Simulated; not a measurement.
# BNH (doublet): PBE, r2SCAN, PBE0, B3LYP, r2SCANh over a scan of the angle B1–N2–H3, 6-31G, part 2 of 3

Gaussian basis; 6-31G, all electrons in the functionals.

**17. PBE0, 84.1°**

Contents of in.yaml:

```yaml
crystal:
  periodic: [false, false, false]
  atoms:
    - {symbol: B, position_ang: [0.503772, 0.000000, 0.506291]}
    - {symbol: N, position_ang: [-0.412213, 0.000000, -0.319913]}
    - {symbol: H, position_ang: [0.324882, 0.000000, -0.984762]}
basis:
  gaussian: {orbitals: 6-31G}
magnetization: {spin_polarized: true, initial_magnetization: 1}
hamiltonian: {xc: {name: PBE0}}
output: {orbitals: {seedname: orbitals}}
```

Started as:

```
$ dft run in.yaml --threads 1 --pin off --events-out ev --progress --plain --max-ram 2393MiB
```

Log, cut to the lines that bear on the results:

```text
Functional definition: PBE0
  name "PBE0"
  cite "Adamo & Barone, J. Chem. Phys. 110, 6158 (1999) doi:10.1063/1.478522"
  cite "Perdew, Burke & Ernzerhof, Phys. Rev. Lett. 77, 3865 (1996) doi:10.1103/PhysRevLett.77.3865"
  parent pbe
[...]
290 factors; integrals over basis functions are off by at most 2.0e-4 eV
[...]
mean field -2175.00025982 eV, -79.9297852801 hartree, gradient 3.5e-5 eV, S^2 0.760545; 0 other end points of the search recorded, 0 dependent functions left out
reference -2175.00027427 eV, -79.9297858113 hartree; 7, 6 occupied and 13, 14 virtual orbitals, 290 factors
Total energy: -2175.00027427 eV, -79.9297858113 hartree
```

Wall time 0.45 s (1 thread of Arm Neoverse V1, shared host).

From the report: ⟨S²⟩ of the determinant 0.761 (pure doublet: 0.75).

Orbitals, density, ELF and potential are computed afterwards from the orbital file.

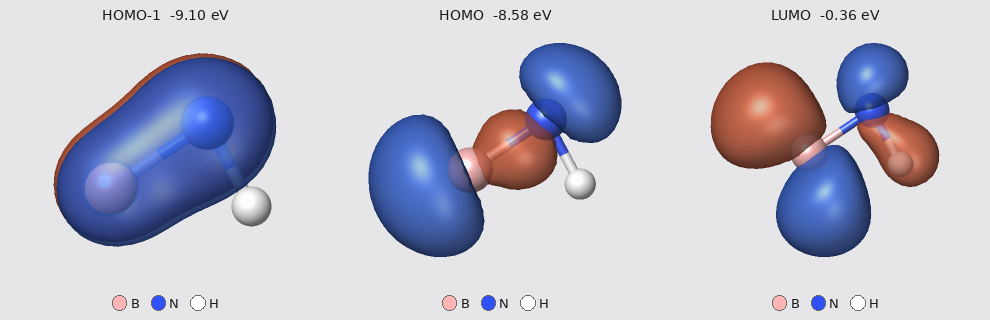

PBE0/6-31G orbitals (alpha spin) near the gap, drawn at the value that encloses 70 % of each; the two colours are the two signs.

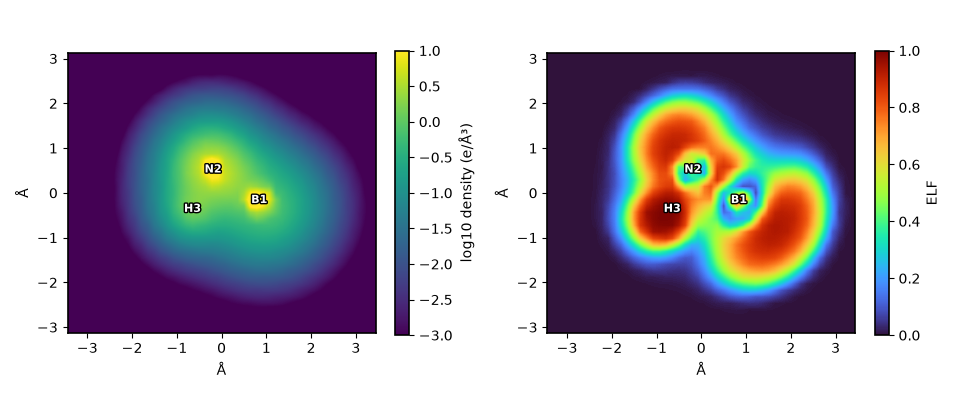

Density (left) and ELF (right) in a plane through or near 3 of the atoms.

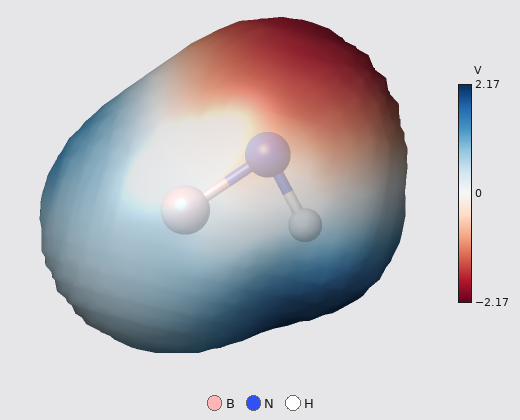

Electrostatic potential on the surface of density 0.002 e/bohr³; red is low, blue high. It runs from -1.87 V near N2 to 2.17 V near H3.

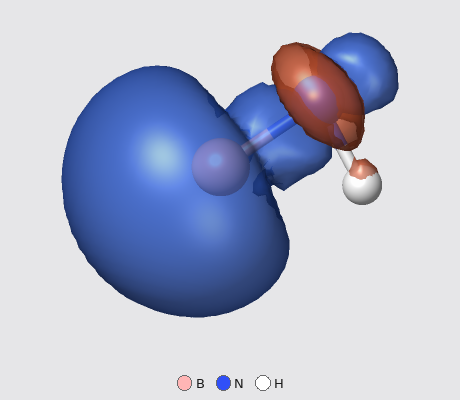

Spin density at ±0.02 e/Å³ (alpha excess blue, beta excess red).

**18. PBE0, 108.4°**

Contents of in.yaml:

```yaml
crystal:
  periodic: [false, false, false]
  atoms:
    - {symbol: B, position_ang: [0.396850, 0.000000, 0.613089]}
    - {symbol: N, position_ang: [-0.324723, 0.000000, -0.387397]}
    - {symbol: H, position_ang: [0.255928, 0.000000, -1.192490]}
basis:
  gaussian: {orbitals: 6-31G}
magnetization: {spin_polarized: true, initial_magnetization: 1}
hamiltonian: {xc: {name: PBE0}}
output: {forces: true, orbitals: {seedname: orbitals}}
```

Launched as before.

Log:

```text
Functional definition: PBE0
  name "PBE0"
  cite "Adamo & Barone, J. Chem. Phys. 110, 6158 (1999) doi:10.1063/1.478522"
  cite "Perdew, Burke & Ernzerhof, Phys. Rev. Lett. 77, 3865 (1996) doi:10.1103/PhysRevLett.77.3865"
  parent pbe
  parameter a = 0.25
  parameter kappa = 0.804
  parameter beta = 0.06672455060314922
  exchange = (1 - a)*pbe_x(kappa = kappa, mu = beta*pi^2/3) + a*exact_x
  correlation = pbe_c(beta = beta)
290 factors; integrals over basis functions are off by at most 2.3e-4 eV
mean field evaluation 1: about -2168.7671 eV, gradient 4.0e1 eV
mean field evaluation 2: about -2129.3176 eV, gradient 8.8e1 eV
mean field evaluation 4: about -2175.7501 eV, gradient 1.8e0 eV
mean field evaluation 8: about -2175.7717 eV, gradient 1.1e-1 eV
mean field evaluation 16: about -2175.7723 eV, gradient 3.5e-5 eV
mean field -2175.77228385 eV, -79.9581566399 hartree, gradient 3.5e-5 eV, S^2 0.764479; 0 other end points of the search recorded, 0 dependent functions left out
the calculation of the forces begins
reference -2175.77229934 eV, -79.9581572092 hartree; 7, 6 occupied and 13, 14 virtual orbitals, 290 factors
Total energy: -2175.77229934 eV, -79.9581572092 hartree
Atom 0 at     0.396850     0.000000     0.613089 Å, force     1.942528    -0.000000     4.907343 eV/Å
Atom 1 at    -0.324723     0.000000    -0.387397 Å, force    -1.607980    -0.000000    -2.619942 eV/Å
Atom 2 at     0.255928     0.000000    -1.192490 Å, force    -0.334548     0.000000    -2.287400 eV/Å
Dipole moment:     0.389407     0.000000    -0.012199 e Å
```

Wall time 0.54 s (1 thread of Arm Neoverse V1, shared host).

From the report: ⟨S²⟩ of the determinant 0.764 (pure doublet: 0.75).

**19. PBE0, 120.1°**

Contents of in.yaml:

```yaml
crystal:
  periodic: [false, false, false]
  atoms:
    - {symbol: B, position_ang: [0.338700, 0.000000, 0.654965]}
    - {symbol: N, position_ang: [-0.277142, 0.000000, -0.413857]}
    - {symbol: H, position_ang: [0.218427, 0.000000, -1.273940]}
basis:
  gaussian: {orbitals: 6-31G}
magnetization: {spin_polarized: true, initial_magnetization: 1}
hamiltonian: {xc: {name: PBE0}}
output: {orbitals: {seedname: orbitals}}
```

Same command.

Log, cut to the lines that bear on the results:

```text
Functional definition: PBE0
  name "PBE0"
  cite "Adamo & Barone, J. Chem. Phys. 110, 6158 (1999) doi:10.1063/1.478522"
  cite "Perdew, Burke & Ernzerhof, Phys. Rev. Lett. 77, 3865 (1996) doi:10.1103/PhysRevLett.77.3865"
  parent pbe
[...]
290 factors; integrals over basis functions are off by at most 2.5e-4 eV
[...]
mean field -2176.07058830 eV, -79.9691191263 hartree, gradient 3.1e-5 eV, S^2 0.767450; 0 other end points of the search recorded, 0 dependent functions left out
reference -2176.07060405 eV, -79.9691197051 hartree; 7, 6 occupied and 13, 14 virtual orbitals, 290 factors
Total energy: -2176.07060405 eV, -79.9691197051 hartree
```

Wall time 0.48 s (1 thread of Arm Neoverse V1, shared host).

From the report: ⟨S²⟩ of the determinant 0.767 (pure doublet: 0.75).

**20. PBE0, 141.7°**

Contents of in.yaml:

```yaml
crystal:
  periodic: [false, false, false]
  atoms:
    - {symbol: B, position_ang: [0.222552, 0.000000, 0.714078]}
    - {symbol: N, position_ang: [-0.182104, 0.000000, -0.451209]}
    - {symbol: H, position_ang: [0.143524, 0.000000, -1.388918]}
basis:
  gaussian: {orbitals: 6-31G}
magnetization: {spin_polarized: true, initial_magnetization: 1}
hamiltonian: {xc: {name: PBE0}}
output: {orbitals: {seedname: orbitals}}
```

Launched as before.

Log, cut to the lines that bear on the results:

```text
Functional definition: PBE0
  name "PBE0"
  cite "Adamo & Barone, J. Chem. Phys. 110, 6158 (1999) doi:10.1063/1.478522"
  cite "Perdew, Burke & Ernzerhof, Phys. Rev. Lett. 77, 3865 (1996) doi:10.1103/PhysRevLett.77.3865"
  parent pbe
[...]
290 factors; integrals over basis functions are off by at most 2.8e-4 eV
[...]
mean field -2176.46384451 eV, -79.9835710256 hartree, gradient 1.7e-5 eV, S^2 0.771674; 0 other end points of the search recorded, 0 dependent functions left out
reference -2176.46386038 eV, -79.9835716089 hartree; 7, 6 occupied and 13, 14 virtual orbitals, 290 factors
Total energy: -2176.46386038 eV, -79.9835716089 hartree
```

It took 0.48 s on 1 thread of Arm Neoverse V1, shared host.

From the report: ⟨S²⟩ of the determinant 0.772 (pure doublet: 0.75).

The fields below are evaluated on a grid from the run's orbitals.

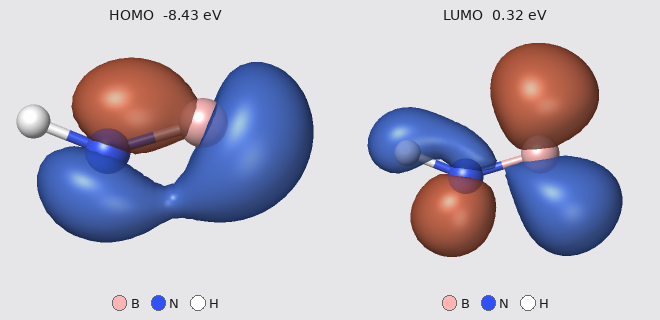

Frontier orbitals at PBE0/6-31G (alpha spin); each surface holds 70 % of the orbital's density, blue and red mark the sign.

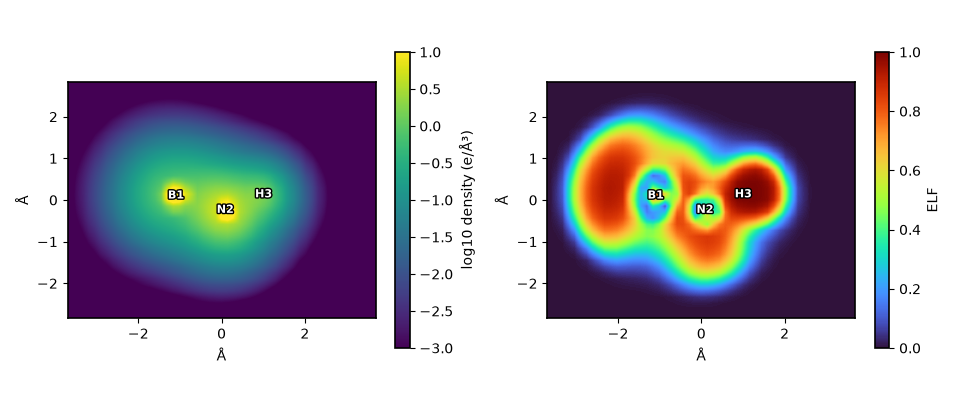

Density (left) and ELF (right) in a plane through or near 3 of the atoms.

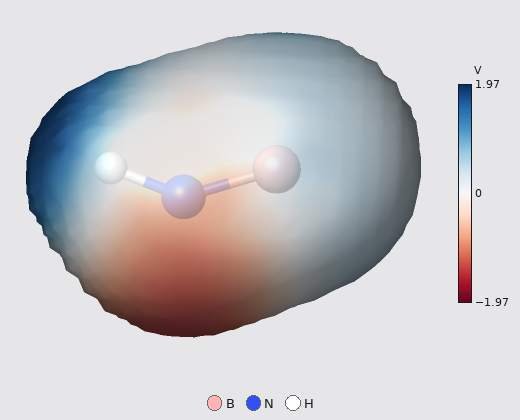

Electrostatic potential on the surface of density 0.002 e/bohr³; red is low, blue high. It runs from -1.34 V near N2 to 1.97 V near H3.

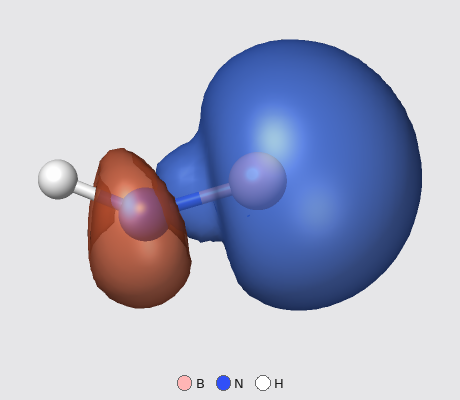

Spin density at ±0.02 e/Å³ (alpha excess blue, beta excess red).

**21. PBE0, 155.8°**

Contents of in.yaml:

```yaml
crystal:
  periodic: [false, false, false]
  atoms:
    - {symbol: B, position_ang: [0.142210, 0.000000, 0.739114]}
    - {symbol: N, position_ang: [-0.116364, 0.000000, -0.467029]}
    - {symbol: H, position_ang: [0.091711, 0.000000, -1.437614]}
basis:
  gaussian: {orbitals: 6-31G}
magnetization: {spin_polarized: true, initial_magnetization: 1}
hamiltonian: {xc: {name: PBE0}}
output: {orbitals: {seedname: orbitals}}
```

Launched as before.

Log, cut to the lines that bear on the results:

```text
Functional definition: PBE0
  name "PBE0"
  cite "Adamo & Barone, J. Chem. Phys. 110, 6158 (1999) doi:10.1063/1.478522"
  cite "Perdew, Burke & Ernzerhof, Phys. Rev. Lett. 77, 3865 (1996) doi:10.1103/PhysRevLett.77.3865"
  parent pbe
[...]
290 factors; integrals over basis functions are off by at most 2.5e-4 eV
[...]
mean field -2176.61602776 eV, -79.9891636567 hartree, gradient 2.0e-5 eV, S^2 0.772815; 0 other end points of the search recorded, 0 dependent functions left out
reference -2176.61604354 eV, -79.9891642366 hartree; 7, 6 occupied and 13, 14 virtual orbitals, 290 factors
Total energy: -2176.61604354 eV, -79.9891642366 hartree
```

Wall time 0.45 s (1 thread of Arm Neoverse V1, shared host).

From the report: ⟨S²⟩ of the determinant 0.773 (pure doublet: 0.75).

Orbitals, density, ELF and potential are computed afterwards from the orbital file.

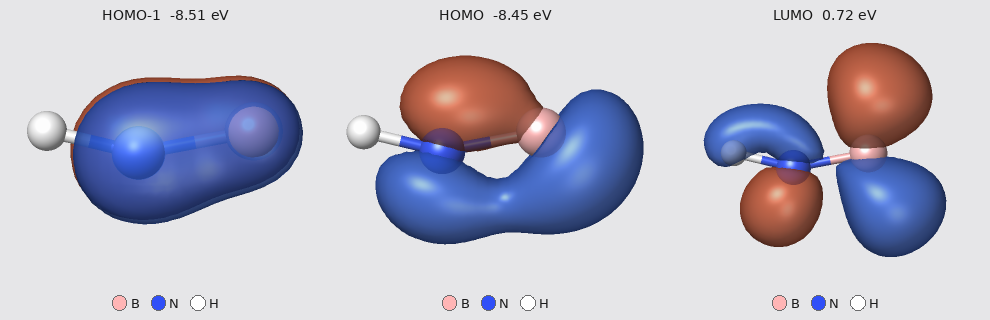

PBE0/6-31G orbitals (alpha spin) near the gap, drawn at the value that encloses 70 % of each; the two colours are the two signs.

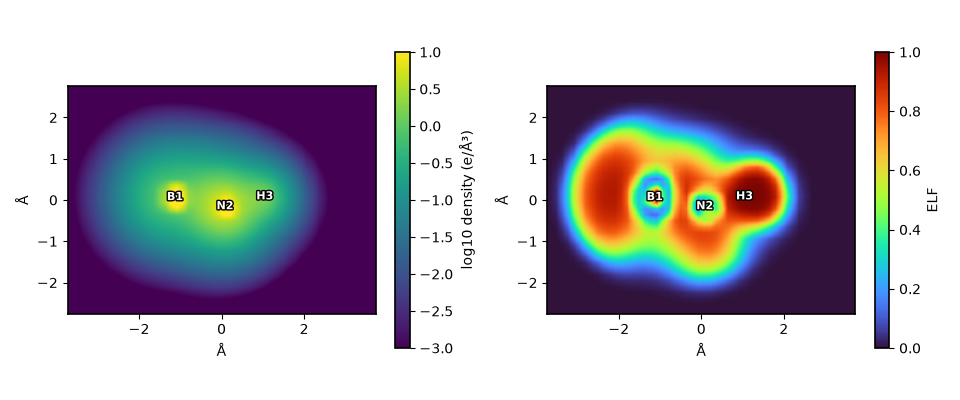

Density (left) and ELF (right) in a plane through or near 3 of the atoms.

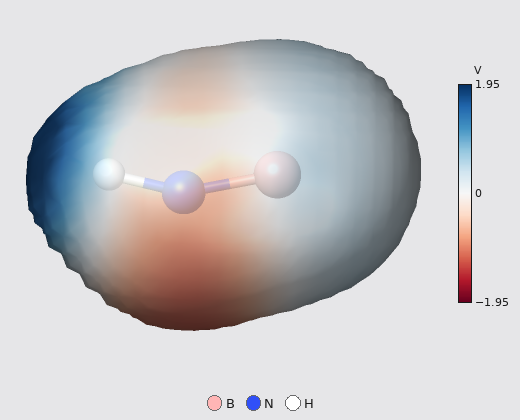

Electrostatic potential on the surface of density 0.002 e/bohr³; red is low, blue high. It runs from -1.14 V near N2 to 1.95 V near H3.

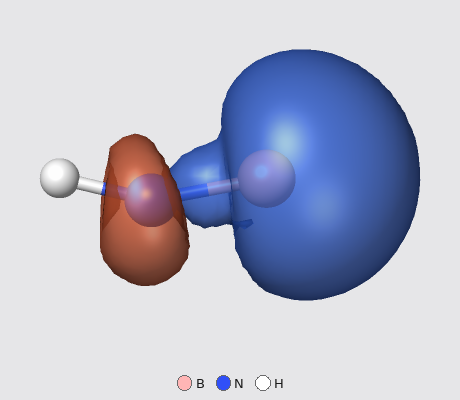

Spin density at ±0.03 e/Å³ (alpha excess blue, beta excess red).

**22. PBE0, 180.0°**

Contents of in.yaml:

```yaml
crystal:
  periodic: [false, false, false]
  atoms:
    - {symbol: B, position_ang: [0.000000, 0.000000, 1.153245]}
    - {symbol: N, position_ang: [0.000000, 0.000000, -0.080303]}
    - {symbol: H, position_ang: [0.000000, 0.000000, -1.072942]}
basis:
  gaussian: {orbitals: 6-31G}
magnetization: {spin_polarized: true, initial_magnetization: 1}
hamiltonian: {xc: {name: PBE0}}
output: {forces: true, orbitals: {seedname: orbitals}}
```

Launched as before.

Log:

```text
Functional definition: PBE0
  name "PBE0"
  cite "Adamo & Barone, J. Chem. Phys. 110, 6158 (1999) doi:10.1063/1.478522"
  cite "Perdew, Burke & Ernzerhof, Phys. Rev. Lett. 77, 3865 (1996) doi:10.1103/PhysRevLett.77.3865"
  parent pbe
  parameter a = 0.25
  parameter kappa = 0.804
  parameter beta = 0.06672455060314922
  exchange = (1 - a)*pbe_x(kappa = kappa, mu = beta*pi^2/3) + a*exact_x
  correlation = pbe_c(beta = beta)
290 factors; integrals over basis functions are off by at most 1.8e-4 eV
mean field evaluation 1: about -2170.3323 eV, gradient 3.9e1 eV
mean field evaluation 2: about -2147.6595 eV, gradient 7.5e1 eV
mean field evaluation 4: about -2176.6962 eV, gradient 1.3e0 eV
mean field evaluation 8: about -2176.7129 eV, gradient 6.5e-3 eV
mean field -2176.71289933 eV, -79.9927236214 hartree, gradient 3.9e-5 eV, S^2 0.773160; 0 other end points of the search recorded, 0 dependent functions left out
the calculation of the forces begins
reference -2176.71291487 eV, -79.9927241923 hartree; 7, 6 occupied and 13, 14 virtual orbitals, 290 factors
Total energy: -2176.71291487 eV, -79.9927241923 hartree
Atom 0 at     0.000000     0.000000     1.153245 Å, force     0.000000     0.000000     1.104168 eV/Å
Atom 1 at     0.000000     0.000000    -0.080303 Å, force    -0.000000    -0.000000    -1.091439 eV/Å
Atom 2 at     0.000000     0.000000    -1.072942 Å, force     0.000000     0.000000    -0.012729 eV/Å
Dipole moment:    -0.000000    -0.000000    -0.103247 e Å
```

Wall time 0.51 s (1 thread of Arm Neoverse V1, shared host).

From the report: ⟨S²⟩ of the determinant 0.773 (pure doublet: 0.75).

**23. B3LYP, 67.4°**

Contents of in.yaml:

```yaml
crystal:
  periodic: [false, false, false]
  atoms:
    - {symbol: B, position_ang: [0.564418, 0.000000, 0.419411]}
    - {symbol: N, position_ang: [-0.461837, 0.000000, -0.265016]}
    - {symbol: H, position_ang: [0.363993, 0.000000, -0.815776]}
basis:
  gaussian: {orbitals: 6-31G}
magnetization: {spin_polarized: true, initial_magnetization: 1}
hamiltonian: {xc: {name: B3LYP}}
```

Launched as before.

Log, cut to the lines that bear on the results:

```text
Functional definition: B3LYP
  name "B3LYP"
  cite "Stephens, Devlin, Chabalowski & Frisch, J. Phys. Chem. 98, 11623 (1994) doi:10.1021/j100096a001"
  cite "Becke, Phys. Rev. A 38, 3098 (1988) doi:10.1103/PhysRevA.38.3098"
  cite "Lee, Yang & Parr, Phys. Rev. B 37, 785 (1988) doi:10.1103/PhysRevB.37.785"
  cite "Vosko, Wilk & Nusair, Can. J. Phys. 58, 1200 (1980) doi:10.1139/p80-159"
[...]
290 factors; integrals over basis functions are off by at most 2.1e-4 eV
[...]
mean field -2177.12924040 eV, -80.0080238734 hartree, gradient 3.9e-5 eV, S^2 0.756488; 0 other end points of the search recorded, 0 dependent functions left out
reference -2177.12938462 eV, -80.0080291736 hartree; 7, 6 occupied and 13, 14 virtual orbitals, 290 factors
Total energy: -2177.12938462 eV, -80.0080291736 hartree
```

Run time: 0.42 s. Hardware: 1 thread of Arm Neoverse V1, shared host.

From the report: ⟨S²⟩ of the determinant 0.756 (pure doublet: 0.75).

**24. B3LYP, 84.1°**

Contents of in.yaml:

```yaml
crystal:
  periodic: [false, false, false]
  atoms:
    - {symbol: B, position_ang: [0.503772, 0.000000, 0.506291]}
    - {symbol: N, position_ang: [-0.412213, 0.000000, -0.319913]}
    - {symbol: H, position_ang: [0.324882, 0.000000, -0.984762]}
basis:
  gaussian: {orbitals: 6-31G}
magnetization: {spin_polarized: true, initial_magnetization: 1}
hamiltonian: {xc: {name: B3LYP}}
```

Launched as before.

Log, cut to the lines that bear on the results:

```text
Functional definition: B3LYP
  name "B3LYP"
  cite "Stephens, Devlin, Chabalowski & Frisch, J. Phys. Chem. 98, 11623 (1994) doi:10.1021/j100096a001"
  cite "Becke, Phys. Rev. A 38, 3098 (1988) doi:10.1103/PhysRevA.38.3098"
  cite "Lee, Yang & Parr, Phys. Rev. B 37, 785 (1988) doi:10.1103/PhysRevB.37.785"
  cite "Vosko, Wilk & Nusair, Can. J. Phys. 58, 1200 (1980) doi:10.1139/p80-159"
[...]
290 factors; integrals over basis functions are off by at most 2.0e-4 eV
[...]
mean field -2177.88595118 eV, -80.0358324818 hartree, gradient 1.3e-5 eV, S^2 0.756206; 0 other end points of the search recorded, 0 dependent functions left out
reference -2177.88609846 eV, -80.0358378943 hartree; 7, 6 occupied and 13, 14 virtual orbitals, 290 factors
Total energy: -2177.88609846 eV, -80.0358378943 hartree
```

It took 0.45 s on 1 thread of Arm Neoverse V1, shared host.

From the report: ⟨S²⟩ of the determinant 0.756 (pure doublet: 0.75).

**25. B3LYP, 108.4°**

Contents of in.yaml:

```yaml
crystal:
  periodic: [false, false, false]
  atoms:
    - {symbol: B, position_ang: [0.396850, 0.000000, 0.613089]}
    - {symbol: N, position_ang: [-0.324723, 0.000000, -0.387397]}
    - {symbol: H, position_ang: [0.255928, 0.000000, -1.192490]}
basis:
  gaussian: {orbitals: 6-31G}
magnetization: {spin_polarized: true, initial_magnetization: 1}
hamiltonian: {xc: {name: B3LYP}}
```

Same command.

Log, cut to the lines that bear on the results:

```text
Functional definition: B3LYP
  name "B3LYP"
  cite "Stephens, Devlin, Chabalowski & Frisch, J. Phys. Chem. 98, 11623 (1994) doi:10.1021/j100096a001"
  cite "Becke, Phys. Rev. A 38, 3098 (1988) doi:10.1103/PhysRevA.38.3098"
  cite "Lee, Yang & Parr, Phys. Rev. B 37, 785 (1988) doi:10.1103/PhysRevB.37.785"
  cite "Vosko, Wilk & Nusair, Can. J. Phys. 58, 1200 (1980) doi:10.1139/p80-159"
[...]
290 factors; integrals over basis functions are off by at most 2.3e-4 eV
[...]
mean field -2178.66046947 eV, -80.0642955040 hartree, gradient 2.7e-5 eV, S^2 0.758195; 0 other end points of the search recorded, 0 dependent functions left out
reference -2178.66062204 eV, -80.0643011108 hartree; 7, 6 occupied and 13, 14 virtual orbitals, 290 factors
Total energy: -2178.66062204 eV, -80.0643011108 hartree
```

Wall time 0.48 s (1 thread of Arm Neoverse V1, shared host).

From the report: ⟨S²⟩ of the determinant 0.758 (pure doublet: 0.75).

**26. B3LYP, 120.1°**

Contents of in.yaml:

```yaml
crystal:
  periodic: [false, false, false]
  atoms:
    - {symbol: B, position_ang: [0.338700, 0.000000, 0.654965]}
    - {symbol: N, position_ang: [-0.277142, 0.000000, -0.413857]}
    - {symbol: H, position_ang: [0.218427, 0.000000, -1.273940]}
basis:
  gaussian: {orbitals: 6-31G}
magnetization: {spin_polarized: true, initial_magnetization: 1}
hamiltonian: {xc: {name: B3LYP}}
```

The command is unchanged.

Log, cut to the lines that bear on the results:

```text
Functional definition: B3LYP
  name "B3LYP"
  cite "Stephens, Devlin, Chabalowski & Frisch, J. Phys. Chem. 98, 11623 (1994) doi:10.1021/j100096a001"
  cite "Becke, Phys. Rev. A 38, 3098 (1988) doi:10.1103/PhysRevA.38.3098"
  cite "Lee, Yang & Parr, Phys. Rev. B 37, 785 (1988) doi:10.1103/PhysRevB.37.785"
  cite "Vosko, Wilk & Nusair, Can. J. Phys. 58, 1200 (1980) doi:10.1139/p80-159"
[...]
290 factors; integrals over basis functions are off by at most 2.5e-4 eV
[...]
mean field -2178.95253673 eV, -80.0750287778 hartree, gradient 4.0e-5 eV, S^2 0.759892; 0 other end points of the search recorded, 0 dependent functions left out
reference -2178.95269112 eV, -80.0750344515 hartree; 7, 6 occupied and 13, 14 virtual orbitals, 290 factors
Total energy: -2178.95269112 eV, -80.0750344515 hartree
```

Run time: 0.48 s. Hardware: 1 thread of Arm Neoverse V1, shared host.

From the report: ⟨S²⟩ of the determinant 0.760 (pure doublet: 0.75).

(Continued in part 3 of 3.)
